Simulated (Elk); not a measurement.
# Collinear magnetic orders of CrBr2 with Elk, part 2 of 2

Aim: find out whether CrBr2 carries moments, and which collinear order costs least.

Elk 11.2.3 (patched build); PBE with U = 3.50 eV on Cr d; all-electron APW+lo, Dirac cores, scalar-relativistic bands.

So far. Step 2 (Run 1 (ferro +)): After 29 cycles the largest moment stands at 3.70 μB.

## Step 3: Start 2: antiferro q=(0,1/2,0) +-

An opposed order shows whether the pairs that it reverses prefer unlike signs.

The cell is doubled to 6 atoms to hold this order. Its mesh is chosen so that both cells sample the same points.

File elk.in:

```
tasks
  0

xctype
  20

rgkmax
  7.0

nempty
  8

swidth
  0.001837

reducebf
  0.6

epsengy
  1e-05

maxscl
  100

lmaxi
  3

spinpol
  .true.

sppath
  './'

avec
  7.07639883738 -3.46019246913 0.00000000000
  14.15279767475 6.92038493825 0.00000000000
  -1.37354176451 0.00000000000 12.21886707662

atoms
  2
  'Cr.in'
  2
  0.0000000000 0.0000000000 0.0000000000   0.000000 0.000000 -0.300000
  0.0000000000 0.5000000000 0.0000000000   0.000000 0.000000 0.300000
  'Br.in'
  4
  0.6457740000 0.3228870000 0.2332280000   0.000000 0.000000 0.000000
  0.6457740000 0.8228870000 0.2332280000   0.000000 0.000000 0.000000
  0.3542260000 0.1771130000 0.7667720000   0.000000 0.000000 0.000000
  0.3542260000 0.6771130000 0.7667720000   0.000000 0.000000 0.000000

ngridk
  10 5 6

dft+u
  1 1
  1 2 0.128623 0.000000
```

On the command line:

```sh
OMP_NUM_THREADS=4 elk
```

Numbers of over 12 decimals in the logs are rounded to 6 here.

What it wrote:

```text
Warning(init1): few empty states an atom for a second variation :    8.000000000
 they are its basis, with spin, DFT+U, afieldc (12 by default), in Hartree-Fock and RDMFT; 30 and more for pressures
Warning(gndstate): forces or DFT+U at lmaxo under 8 : 6
  [figures from our tests cut]: type lmaxo 8 and lmaxapw 10

--- INFO.OUT ---
┌─────────────────────────┐
│ Elk code version 11.2.3 │
└─────────────────────────┘

All units are atomic (Hartree, Bohr, etc.)

┌─────────────────────────────────────────────────┐
│ Ground-state run starting from atomic densities │
└─────────────────────────────────────────────────┘

Lattice vectors :
   7.076398837      -3.460192469       0.000000000
   14.15279767       6.920384938       0.000000000
  -1.373541765       0.000000000       12.21886708

Species : 1 (Cr)
 parameters loaded from : Cr.in
 name : chromium
 nuclear charge    :   -24.00000000
 electronic charge :    24.00000000
 atomic mass :    94783.09202
 muffin-tin radius :    2.379756054
 number of radial points in muffin-tin :    993
 inner part over the whole radius :   0.9882574539E-02
 number on inner part of muffin-tin    :    699
 approximate nuclear radius :   0.6987106690E-04
 number of mesh points to nuclear radius :    328
 atomic positions (lattice), magnetic fields (Cartesian) :
  1 :   0.00000000  0.00000000  0.00000000    0.00000000  0.00000000 -0.30000000
  2 :   0.00000000  0.50000000  0.00000000    0.00000000  0.00000000  0.30000000

Species : 2 (Br)
 parameters loaded from : Br.in
 name : bromine
 nuclear charge    :   -35.00000000
 electronic charge :    35.00000000
 atomic mass :    145656.0816
 muffin-tin radius :    2.379756054
 number of radial points in muffin-tin :    993
 inner part over the whole radius :   0.9958642376E-02
 number on inner part of muffin-tin    :    703
 approximate nuclear radius :   0.7858070945E-04
 number of mesh points to nuclear radius :    344
 atomic positions (lattice), magnetic fields (Cartesian) :
  1 :  -0.35422600  0.32288700  0.23322800    0.00000000  0.00000000  0.00000000
  2 :  -0.35422600 -0.17711300  0.23322800    0.00000000  0.00000000  0.00000000
  3 :   0.35422600  0.17711300 -0.23322800    0.00000000  0.00000000  0.00000000
  4 :   0.35422600 -0.32288700 -0.23322800    0.00000000  0.00000000  0.00000000

Total number of atoms per unit cell :    6
Total muffin-tin volume :    338.7171456
 ratio of muffin-tin to unit cell volume :   0.2830307943

Spin treatment :
 spin-polarised
 global magnetic field (Cartesian) :    0.000000000       0.000000000       0.000000000
 collinear magnetisation in z-direction

Number of Bravais lattice symmetries :    2
Number of crystal symmetries         :    2
Crystal has inversion symmetry
Real symmetric eigensolver will be used

k-point grid :     10     5     6
k-point offset :    0.000000000       0.000000000       0.000000000
k-point set is reduced with full crystal symmetry group
Total number of k-points :      152

Muffin-tin radius times maximum |G+k| :    7.000000000
 using average radius
Maximum |G+k| for APW functions       :    2.941477967
Maximum (1/2)|G+k|²                   :    4.326146314
Maximum |G| for potential and density :    12.00000000
Constant for pseudocharge density :    7
 order of it for each species :   14  14
 order of it for pair densities of each species (exact exchange by exxq0 0: 14) :   10  10
Radial integration step length :    1

G-vector grid sizes :     32    63    48
Number of G-vectors :    34873

Maximum angular momentum used for
 APW functions            :    8
 outer part of muffin-tin :    6
 inner part of muffin-tin :    3

Number of empty states         :     48
Total number of valence states :    194
Total number of core states    :     92

Third-order local-orbitals added for an l without core states : T
Total number of local-orbitals :    126

Exchange-correlation functional :     20     0     0
 Perdew-Burke-Ernzerhof, Phys. Rev. Lett. 77, 3865 (1996)
 gradient requirement :    1
 generalised gradient approximation (GGA)

DFT+U calculation
 fully localised limit (FLL)
 see Phys. Rev. B 52, R5467 (1995)
 species : 1 (Cr), l = 2, U =   0.12862300, J =   0.00000000

Smearing type :    3
 Fermi-Dirac
Smearing width :   0.1837000000E-02
Effective electronic temperature (K) :    580.0787206

Mixing type :    3
 Broyden mixing, J. Phys. A: Math. Gen. 17, L317 (1984)

Kohn-Sham potential initialised from atomic data

┌──────────────────────────────┐
│ Self-consistent loop started │
└──────────────────────────────┘

┌─────────────────┐
│ Loop number : 1 │
└─────────────────┘

Energies :
 Fermi                       :     0.67292644215607E-01
 sum of occupied eigenvalues :     -7314.1784898033
 electron kinetic            :      12809.699378904
 core electron kinetic       :      11670.091736313
 Coulomb                     :     -24872.858521863
 Coulomb potential           :     -19514.496160149
 nuclear-nuclear             :     -1347.1173797894
 electron-nuclear            :     -27562.281503120
 Hartree                     :      4036.5403610463
 Madelung                    :     -15115.610441789
 xc potential                :     -609.10221556919
 xc effective B-field        :    -0.406170
 external B-field            :      0.000000
 exchange                    :     -457.15398562938
 correlation                 :     -8.959634
 DFT+U                       :     0.331024
 electron entropic           :    -0.42991280690204E-03
 total energy                :     -12528.942168418
 (external B-field energy excluded from total)

Density of states at Fermi energy :    29.94347051
 (states/Hartree/unit cell)

Estimated indirect band gap :   0.7036200576E-02
 from k-point 112 to k-point 118
Estimated direct band gap   :   0.9443692804E-02
 at k-point 22

Charges :
 core                        :    92.00000000
 valence                     :    96.00000000
 interstitial                :    9.815179331
 muffin-tins (core leakage)
  species : 1 (Cr)
   atom 1                    :    21.96849670     ( -0.2229967091E-06)
   atom 2                    :    21.96918519     ( -0.2229967091E-06)
  species : 2 (Br)
   atom 1                    :    33.56172418     (  0.2635938355E-04)
   atom 2                    :    33.56184521     (  0.2635938354E-04)
   atom 3                    :    33.56184521     (  0.2635938354E-04)
   atom 4                    :    33.56172418     (  0.2635938355E-04)
 total in muffin-tins        :    178.1848207
 total calculated charge     :    188.0002711
 total charge                :    188.0000000
 error                       :   0.2711075808E-03

Moments :
 interstitial                :  -0.1571482549E-03
 muffin-tins
  species : 1 (Cr)
   atom 1                    :    3.131802935
   atom 2                    :   -3.131986075
  species : 2 (Br)
   atom 1                    :  -0.2181959433E-01
   atom 2                    :   0.2176769266E-01
   atom 3                    :   0.2176769266E-01
   atom 4                    :  -0.2181959433E-01
 total in muffin-tins        :  -0.2869432659E-03
 total moment                :  -0.4440915207E-03

[... earlier loops left out ...]

┌──────────────────┐
│ Loop number : 23 │
└──────────────────┘

Energies :
 Fermi                       :     0.88715740969882E-01
 sum of occupied eigenvalues :     -7297.5328612693
 electron kinetic            :      12816.267981728
 core electron kinetic       :      11668.818387897
 Coulomb                     :     -24878.125601001
 Coulomb potential           :     -19506.416927397
 nuclear-nuclear             :     -1347.1173797894
 electron-nuclear            :     -27580.713384727
 Hartree                     :      4049.7051635149
 Madelung                    :     -15124.917137303
 xc potential                :     -606.83737542330
 xc effective B-field        :    -0.546539
 external B-field            :      0.000000
 exchange                    :     -458.00348243587
 correlation                 :     -8.958233
 DFT+U                       :     0.426502
 electron entropic           :    -0.44428275781409E-11
 total energy                :     -12528.392832575
 (external B-field energy excluded from total)

Density of states at Fermi energy :   0.5399020826E-07
 (states/Hartree/unit cell)

Estimated indirect band gap :   0.8381868966E-01
 from k-point 148 to k-point 118
Estimated direct band gap   :   0.8683247848E-01
 at k-point 118

Charges :
 core                        :    92.00000000
 valence                     :    96.00000000
 interstitial                :    9.213869235
 muffin-tins (core leakage)
  species : 1 (Cr)
   atom 1                    :    22.43427686     ( -0.2229973344E-06)
   atom 2                    :    22.43427704     ( -0.2229970253E-06)
  species : 2 (Br)
   atom 1                    :    33.47939415     (  0.2647025336E-04)
   atom 2                    :    33.47939428     (  0.2647025371E-04)
   atom 3                    :    33.47939428     (  0.2647025371E-04)
   atom 4                    :    33.47939415     (  0.2647025336E-04)
 total in muffin-tins        :    178.7861308
 total calculated charge     :    188.0007236
 total charge                :    188.0000000
 error                       :   0.7235500244E-03

Moments :
 interstitial                :   0.3299140223E-05
 muffin-tins
  species : 1 (Cr)
   atom 1                    :    3.688027260
   atom 2                    :   -3.688029014
  species : 2 (Br)
   atom 1                    :  -0.1014988158E-01
   atom 2                    :   0.1014910713E-01
   atom 3                    :   0.1014910713E-01
   atom 4                    :  -0.1014988158E-01
 total in muffin-tins        :  -0.3302147600E-05
 total moment                :  -0.3007376833E-08

┌──────────────────────────────┐
│ Self-consistent loop stopped │
└──────────────────────────────┘

Warning : forces or DFT+U at lmaxo under 8 : 6

Wrote STATE.OUT
```

Elapsed: 46 min, on 4 threads of Arm Neoverse V1, shared host; peak memory 0.78 GiB.

Spin moment in the muffin-tin sphere by atom:

```tsv
atom	spin moment in the muffin-tin sphere (μB)
Cr1	3.69
Cr2	-3.69
Br3	-0.01
Br4	0.01
Br5	0.01
Br6	-0.01
```

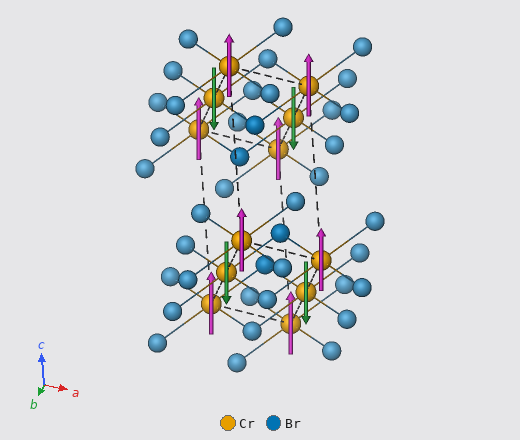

Spin moment in the muffin-tin sphere as arrows, the longest 3.69 μB. Up and down stand for the sign. Arrows give size and sign along the axis of quantisation, drawn up and down the page. The two directions have two colours. Some periodic images of atoms are drawn too.

Read from the output:

- density of states at the Fermi level: 1.98e-9 states/eV/cell
- moment between the spheres: 0 μB
- magnetization: 0 μB
- final state: antiferromagnetic

It lies 12.4 meV a seeded atom under the first start, and its largest moment is 3.69 μB against 3.70 μB.

## Step 4: Run 3 (no spin polarisation)

A run without seeds gives the energy of the state without moments.

File elk.in:

```
tasks
  0

xctype
  20

rgkmax
  7.0

nempty
  8

swidth
  0.001837

epsengy
  1e-05

maxscl
  100

lmaxi
  3

sppath
  './'

avec
  7.07639883738 -3.46019246913 0.00000000000
  7.07639883738 3.46019246913 0.00000000000
  -1.37354176451 0.00000000000 12.21886707662

atoms
  2
  'Cr.in'
  1
  0.0000000000 0.0000000000 0.0000000000   0.000000 0.000000 0.000000
  'Br.in'
  2
  0.6457740000 0.6457740000 0.2332280000   0.000000 0.000000 0.000000
  0.3542260000 0.3542260000 0.7667720000   0.000000 0.000000 0.000000

ngridk
  10 10 6

dft+u
  1 1
  1 2 0.128623 0.000000
```

On the command line:

```sh
OMP_NUM_THREADS=4 elk
```

What it wrote:

```text
Warning(init1): few empty states an atom for a second variation :    8.000000000
 they are its basis, with spin, DFT+U, afieldc (12 by default), in Hartree-Fock and RDMFT; 30 and more for pressures
Warning(gndstate): failed to reach self-consistency after 100 loops
Warning(gndstate): forces or DFT+U at lmaxo under 8 : 6
  [figures from our tests cut]: type lmaxo 8 and lmaxapw 10

--- INFO.OUT ---
┌─────────────────────────┐
│ Elk code version 11.2.3 │
└─────────────────────────┘

All units are atomic (Hartree, Bohr, etc.)

[...]
interstitial                :    4.654843703
 muffin-tins (core leakage)
  species : 1 (Cr)
   atom 1                    :    22.40991537     ( -0.2229979597E-06)
  species : 2 (Br)
   atom 1                    :    33.46762046     (  0.2642485022E-04)
   atom 2                    :    33.46762046     (  0.2642485022E-04)
 total in muffin-tins        :    89.34515630
 total calculated charge     :    94.00006332
 total charge                :    94.00000000
[...]
┌──────────────────────────────┐
│ Self-consistent loop stopped │
└──────────────────────────────┘

Warning : forces or DFT+U at lmaxo under 8 : 6

Wrote STATE.OUT

[key lines of the parts left out:]
total energy                :     -6264.0790157255
```

It took 12 min on 4 threads; peak memory 0.25 GiB.

No converged result was reached; the numbers in the log don't describe the system.

A smaller mixing step or another start is the usual next try.

After 100 loops the RMS change of the potential stands at 8e-04 Ha, and it does not fall steadily.

## Step 5: The states side by side

These are free energies at a smearing of 0.05 eV, so its entropy term is in the differences. They are divided by the number of seeded atoms, so that cells of unlike size compare. Wavevectors q in the names are fractions of the reciprocal vectors of the first run's cell.

Orders:

```tsv
start	final state	typed order kept	energy over the lowest (meV a seeded atom)	largest sphere moment (μB)	net moment (μB a primitive cell)	DOS at the Fermi level (states/eV a primitive cell)	mesh matched	CPU time (s)
ferro +	ferromagnetic	yes	12.4	3.704	4	0	yes	3216
antiferro q=(0,1/2,0) +-	antiferromagnetic	yes	0	3.688	0	0	yes	10158
```

## Step 6: Outcome

```json
{
 "lowest state found": "antiferromagnetic (typed antiferro q=(0,1/2,0) +-)",
 "largest site moment": "3.69 μB",
 "next state": "ferromagnetic, 12.4 meV a seeded atom higher"
}
```

**Reading.** The lowest state found is antiferromagnetic, reached from the start antiferro q=(0,1/2,0) +-, with moments up to 3.69 μB. The next state costs 12 meV a seeded atom. 1 start gave no converged result and is missing from the ranking; the run without spin is the one. Only 3 starts are shown; other collinear patterns, canted and longer-period orders are not. With a GGA and lmaxo under 10 this build's totals carry angular errors that reach some ten meV an atom in oxides, so smaller differences are in doubt.

[Logs and program files are shortened in this print: banners, set-up blocks, solver, clock and traceback lines can be left out without a mark of their own.]

[Logs are printed without paths, hosts, clocks, repeated set-up lines and the standing remarks that a program may print on its own settings, such as how far it seeks lower states.]

[Hosts, paths, dates, database ids (printed as entryN), source tags and the programs' standing remarks are cut or masked in the printed files.]

[Where a cell is said to come from a database of computed structures, the database is the Materials Project.]
